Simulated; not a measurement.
# Zone-centre vibrations of KF

KF, cubic, space group Pm3̄m (No. 221), a = 3.083 Å. Zone-centre modes computed with LDA by linear response, at the computed lattice constants. Each line is drawn with a width of 6 cm⁻¹, chosen for the plot; the lines are those of transverse modes, and the longitudinal ones of polar modes lie higher.

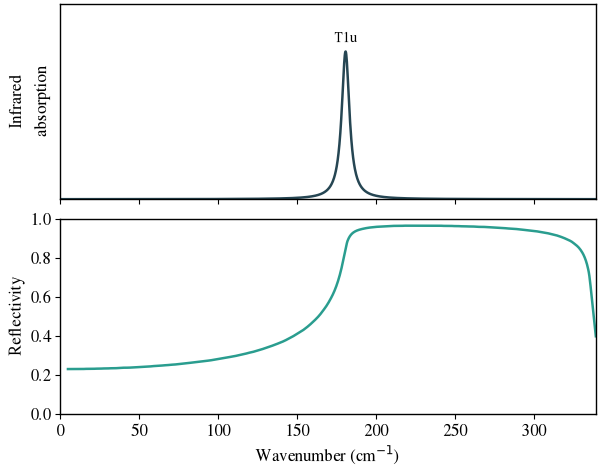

With two atoms in the primitive cell there are 3 optical modes. The two transverse ones lie at 180.8 cm⁻¹; the longitudinal one is lifted by its electric field. The vibrations raise the dielectric constant from 2.31 (electrons alone) to 8.02. By the Lyddane–Sachs–Teller relation the longitudinal partner of the single infrared mode then lies at 337 cm⁻¹. More than 80 % of the light is reflected from about 180 to 330 cm⁻¹: the reststrahlen band. The reflectivity treats each mode as an oscillator whose damping is assumed to be 2 % of its frequency. Away from the zone centre this structure has imaginary frequencies with LDA, so it isn't stable at this level.

This is not the usual form of KF, which has the space group Fm3̄m.

Cost of the run (DFPT phonons, LDA, KF, 2 atoms, k-mesh 8×8×8, cutoff 420 eV): 2.4 s of wall time on 4 threads of Arm Neoverse V2, shared host.
